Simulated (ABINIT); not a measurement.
# Run report: Ni3Si, hubbard response calculation (part 1 of 3)

System: Ni3Si (Pm-3m, 4 atoms in the cell).
Method: Kohn-Sham DFT of a periodic cell, LDA, DFT+U, JTH PAW LDA v2.0, spin-polarised (ABINIT 10.8.3).

The structure derives from an entry of the Crystallography Open Database.

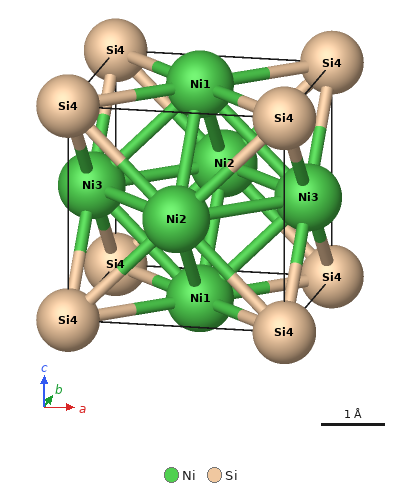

Figure 1. The input geometry (ball-and-stick view of the cell of the calculation, seen slightly off an axis; atoms are numbered from 1 in the order of the input). An atom can appear more than once, as a periodic image.

Input file
```
ndtset 2

pp_dirpath "./"
pseudos "Ni.LDA_PW-JTH.xml, Si.LDA_PW-JTH.xml"

acell 6.6934099334 6.6934099334 6.6934099334
rprim
     1.0000000000     0.0000000000     0.0000000000
     0.0000000000     1.0000000000     0.0000000000
     0.0000000000     0.0000000000     1.0000000000
ntypat 2
znucl 28 14
natom 4
typat 1 1 1 2
xred
            1/2            1/2            0.0
            1/2            0.0            1/2
            0.0            1/2            1/2
            0.0            0.0            0.0

ecut 41.0
pawecutdg 63.0

kptopt 2
ngkpt 4 4 4
nshiftk 1
shiftk 0.0 0.0 0.0

ixc 7

nband 36
occopt 4
tsmear 0.00734986

nsppol 2
spinat
     0.0000000000     0.0000000000     1.0000000000
     0.0000000000     0.0000000000    -1.0000000000
     0.0000000000     0.0000000000     1.0000000000
     0.0000000000     0.0000000000     0.0000000000
nsym 1

usepawu 1
lpawu 2 -1
upawu 0.0 0.0 eV
jpawu 0.0 0.0 eV
dmatpuopt 2

nstep 120
tolvrs 1.0e-9

prteig 0
prtebands 0
prtden 0
prtwf 0

irdwfk 1
macro_uj 1
pawujat 1
pawujv1 -0.1 eV
pawujv2 0.1 eV
```

File gs.abi
```
pp_dirpath "./"
pseudos "Ni.LDA_PW-JTH.xml, Si.LDA_PW-JTH.xml"

acell 6.6934099334 6.6934099334 6.6934099334
rprim
     1.0000000000     0.0000000000     0.0000000000
     0.0000000000     1.0000000000     0.0000000000
     0.0000000000     0.0000000000     1.0000000000
ntypat 2
znucl 28 14
natom 4
typat 1 1 1 2
xred
            1/2            1/2            0.0
            1/2            0.0            1/2
            0.0            1/2            1/2
            0.0            0.0            0.0

ecut 41.0
pawecutdg 63.0

kptopt 2
ngkpt 4 4 4
nshiftk 1
shiftk 0.0 0.0 0.0

ixc 7

nband 36
occopt 4
tsmear 0.00734986

nsppol 2
spinat
     0.0000000000     0.0000000000     1.0000000000
     0.0000000000     0.0000000000    -1.0000000000
     0.0000000000     0.0000000000     1.0000000000
     0.0000000000     0.0000000000     0.0000000000
nsym 1

usepawu 1
lpawu 2 -1
upawu 0.0 0.0 eV
jpawu 0.0 0.0 eV
dmatpuopt 2

nstep 120
tolvrs 1.0e-9

prteig 0
prtebands 0
prtden 0
```

Run as:
```bash
abinit gs.abi > log 2>&1
ln -s gso_WFK runi_DS1_WFK
ln -s gso_WFK runi_DS2_WFK
abinit run.abi > log 2>&1
lruj runo_DS1_LRUJ.nc runo_DS2_LRUJ.nc > lruj.log 2>&1
```

The program's output
```
.Version 10.8.3 of ABINIT
 DATASET    1 : space group P1 (#  1); Bravais aP (primitive triclinic)
================================================================================
 Values of the parameters that define the memory need for DATASET  1.
     intxc =       0    ionmov =       0      iscf =      17    lmnmax =      18
     lnmax =       6     mgfft =      40  mpssoang =       3    mqgrid =    3001
     natom =       4  nloc_mem =       2    nspden =       2   nspinor =       1
    nsppol =       2      nsym =       1    n1xccc =       1    ntypat =       2
    occopt =       4   xclevel =       1
       mpw =        3771          nfft =       64000          nkpt =          36
 PAW method is used; the additional fine FFT grid is defined by:
   mgfftf=        48    nfftf =    110592
================================================================================
================================================================================

 DATASET    2 : space group P1 (#  1); Bravais aP (primitive triclinic)
================================================================================
 Values of the parameters that define the memory need for DATASET  2.
     intxc =       0    ionmov =       0      iscf =      17    lmnmax =      18
     lnmax =       6     mgfft =      40  mpssoang =       3    mqgrid =    3001
     natom =       4  nloc_mem =       2    nspden =       2   nspinor =       1
    nsppol =       2      nsym =       1    n1xccc =       1    ntypat =       2
    occopt =       4   xclevel =       1
       mpw =        3771          nfft =       64000          nkpt =          36
 PAW method is used; the additional fine FFT grid is defined by:
   mgfftf=        48    nfftf =    110592
================================================================================
================================================================================

--------------------------------------------------------------------------------
------------- Echo of variables that govern the present computation ------------
--------------------------------------------------------------------------------
 -outvars: echo values of preprocessed input variables --------
            acell      6.6934099334E+00  6.6934099334E+00  6.6934099334E+00 Bohr
              amu      5.86900000E+01  2.80855000E+01
         atvshift1      -0.00367   -0.00367   -0.00367   -0.00367   -0.00367
                        -0.00367   -0.00367   -0.00367   -0.00367   -0.00367
                         0.00000    0.00000    0.00000    0.00000    0.00000
                         0.00000    0.00000    0.00000    0.00000    0.00000
                         0.00000    0.00000    0.00000    0.00000    0.00000
                         0.00000    0.00000    0.00000    0.00000    0.00000
                         0.00000    0.00000    0.00000    0.00000    0.00000
                         0.00000    0.00000    0.00000    0.00000    0.00000
         atvshift2       0.00367    0.00367    0.00367    0.00367    0.00367
                         0.00367    0.00367    0.00367    0.00367    0.00367
                         0.00000    0.00000    0.00000    0.00000    0.00000
                         0.00000    0.00000    0.00000    0.00000    0.00000
                         0.00000    0.00000    0.00000    0.00000    0.00000
                         0.00000    0.00000    0.00000    0.00000    0.00000
                         0.00000    0.00000    0.00000    0.00000    0.00000
                         0.00000    0.00000    0.00000    0.00000    0.00000
           diemix      4.50000000E-01
             ecut      4.10000000E+01 Hartree
           irdwfk           1
              ixc           7
           jdtset        1    2
           kptopt           2
         kptrlatt        4    0    0      0    4    0      0    0    4
          kptrlen      2.67736397E+01
            lpawu           2      -1
         macro_uj        1
            natom           4
            nband          36
        natvshift        5
           ndtset           2
            ngfft          40      40      40
          ngfftdg          48      48      48
             nkpt          36
           nspden           2
           nsppol           2
            nstep         120
             nsym           1
           ntypat           2
           occopt           4
        pawecutdg      6.30000000E+01 Hartree
           pawujv1    -3.6749322176E-03 Hartree
           pawujv2     3.6749322176E-03 Hartree
           prtden           0
        prtebands           0
           prteig           0
            prtwf           0
          spgroup           1
           spinat      0.0000000000E+00  0.0000000000E+00  1.0000000000E+00
                       0.0000000000E+00  0.0000000000E+00 -1.0000000000E+00
                       0.0000000000E+00  0.0000000000E+00  1.0000000000E+00
                       0.0000000000E+00  0.0000000000E+00  0.0000000000E+00
           tolvrs      1.00000000E-09
           tsmear      7.34986000E-03 Hartree
            typat      1  1  1  2
          usepawu           1
           useylm           1
           xangst      1.7709999988E+00  1.7709999988E+00  0.0000000000E+00
                       1.7709999988E+00  0.0000000000E+00  1.7709999988E+00
                       0.0000000000E+00  1.7709999988E+00  1.7709999988E+00
                       0.0000000000E+00  0.0000000000E+00  0.0000000000E+00
            xcart      3.3467049667E+00  3.3467049667E+00  0.0000000000E+00
                       3.3467049667E+00  0.0000000000E+00  3.3467049667E+00
                       0.0000000000E+00  3.3467049667E+00  3.3467049667E+00
                       0.0000000000E+00  0.0000000000E+00  0.0000000000E+00
             xred      5.0000000000E-01  5.0000000000E-01  0.0000000000E+00
                       5.0000000000E-01  0.0000000000E+00  5.0000000000E-01
                       0.0000000000E+00  5.0000000000E-01  5.0000000000E-01
                       0.0000000000E+00  0.0000000000E+00  0.0000000000E+00
            znucl       28.00000   14.00000

================================================================================

 chkinp: Checking input parameters for consistency, jdtset=   1.

 chkinp: Checking input parameters for consistency, jdtset=   2.

================================================================================
== DATASET  1 ==================================================================

--- !DatasetInfo
iteration_state: {dtset: 1, }
dimensions: {natom: 4, nkpt: 36, mband: 36, nsppol: 2, nspinor: 1, nspden: 2, mpw: 3771, }
cutoff_energies: {ecut:  41.0, pawecutdg:  63.0, }
electrons: {nelect:   5.80000000E+01, charge:   0.00000000E+00, occopt:   4.00000000E+00, tsmear:   7.34986000E-03, }
meta: {optdriver: 0, ionmov: 0, optcell: 0, iscf: 17, paral_kgb: 0, }
...

 Exchange-correlation functional for the present dataset will be:
  LDA: Perdew-Wang 92 LSD fit to Ceperley-Alder data - ixc=7
  J.P.Perdew and Y.Wang, PRB 45, 13244 (1992)

 Real(R)+Recip(G) space primitive vectors, cartesian coordinates (Bohr,Bohr^-1):
 R(1)=  6.6934099  0.0000000  0.0000000  G(1)=  0.1494007  0.0000000  0.0000000
 R(2)=  0.0000000  6.6934099  0.0000000  G(2)=  0.0000000  0.1494007  0.0000000
 R(3)=  0.0000000  0.0000000  6.6934099  G(3)=  0.0000000  0.0000000  0.1494007
 Unit cell volume ucvol=  2.9987639E+02 bohr^3
 Angles (23,13,12)=  9.00000000E+01  9.00000000E+01  9.00000000E+01 degrees

 Coarse grid specifications (used for wave-functions):

 getcut: wavevector=  0.0000  0.0000  0.0000  ngfft=  40  40  40
         ecut(hartree)=     41.000   => boxcut(ratio)=   2.07327

 Fine grid specifications (used for densities):

 getcut: wavevector=  0.0000  0.0000  0.0000  ngfft=  48  48  48
         ecut(hartree)=     63.000   => boxcut(ratio)=   2.00705

--- Pseudopotential description ------------------------------------------------
- pspini: atom type   1  psp file is ./Ni.LDA_PW-JTH.xml
 Pseudopotential format is: paw10
 basis_size (lnmax)=  6 (lmn_size= 18), orbitals=   0   0   1   1   2   2
 Spheres core radius: rc_sph= 1.81432190
 Shapefunction is SIN type: shapef(r)=[sin(pi*r/rshp)/(pi*r/rshp)]**2
 Radius for shape functions =  1.60094920
 Compensation charge density is not taken into account in XC energy/potential

- pspini: atom type   2  psp file is ./Si.LDA_PW-JTH.xml
 Pseudopotential format is: paw10
 basis_size (lnmax)=  4 (lmn_size=  8), orbitals=   0   0   1   1
 Spheres core radius: rc_sph= 1.90944987
 Shapefunction is BESSEL type: shapef(r,l)=aa(1,l)*jl(q(1,l)*r)+aa(2,l)*jl(q(2,l)*r)
 Radius for shape functions =  1.60149249
 Compensation charge density is not taken into account in XC energy/potential

   4.01706206E+03                                ecore*ucvol(ha*bohr**3)
--------------------------------------------------------------------------------

-inwffil : will read wavefunctions from disk file runi_DS1_WFK

 ******************************************
 DFT+U Method used: FLL
 ******************************************

================================================================================

--- !BeginCycle
iteration_state: {dtset: 1, }
solver: {iscf: 17, nstep: 120, nline: 4, wfoptalg: 10, }
tolerances: {tolvrs: 1.00E-09, }
...

     iter   Etot(hartree)      deltaE(h)  residm     nres2   difmagsph maxmagsph
 ETOT  1  -517.13718351341    -5.171E+02 6.741E-05 1.907E-01 7.401E-07 7.401E-07
 ETOT  2  -517.13870009555    -1.517E-03 1.786E-04 3.751E+00 1.636E-06 1.359E-06
 ETOT  3  -517.13699699107     1.703E-03 3.376E-04 8.515E-03 2.501E-05 2.407E-05
 ETOT  4  -517.13709127312    -9.428E-05 2.134E-05 1.170E-03 2.109E-05 2.982E-06
 ETOT  5  -517.13709046863     8.045E-07 3.027E-05 2.957E-04 1.296E-06 2.763E-06
 ETOT  6  -517.13709038496     8.367E-08 4.327E-05 4.247E-04 4.038E-07 2.572E-06
 ETOT  7  -517.13709033491     5.005E-08 1.653E-05 2.939E-04 2.033E-07 2.627E-06
 ETOT  8  -517.13709023876     9.614E-08 5.806E-05 6.712E-05 5.810E-07 2.046E-06
 ETOT  9  -517.13709021514     2.362E-08 2.147E-05 6.174E-06 5.720E-07 1.474E-06
 ETOT 10  -517.13709021343     1.707E-09 7.503E-05 1.420E-07 3.955E-07 1.079E-06
 ETOT 11  -517.13709021351    -7.208E-11 2.729E-05 9.260E-08 1.481E-07 9.306E-07
 ETOT 12  -517.13709021347     3.672E-11 9.423E-05 2.194E-09 2.220E-07 7.086E-07
 ETOT 13  -517.13709021348    -7.049E-12 3.371E-05 6.191E-10 1.901E-07 5.185E-07

 At SCF step   13       nres2   =  6.19E-10 < tolvrs=  1.00E-09 =>converged.

 Cartesian components of stress tensor (hartree/bohr^3)
  sigma(1 1)=  6.65457585E-04  sigma(3 2)=  1.19081544E-10
  sigma(2 2)=  6.65456194E-04  sigma(3 1)=  5.71571257E-11
  sigma(3 3)=  6.64732324E-04  sigma(2 1)= -7.35231321E-12
```
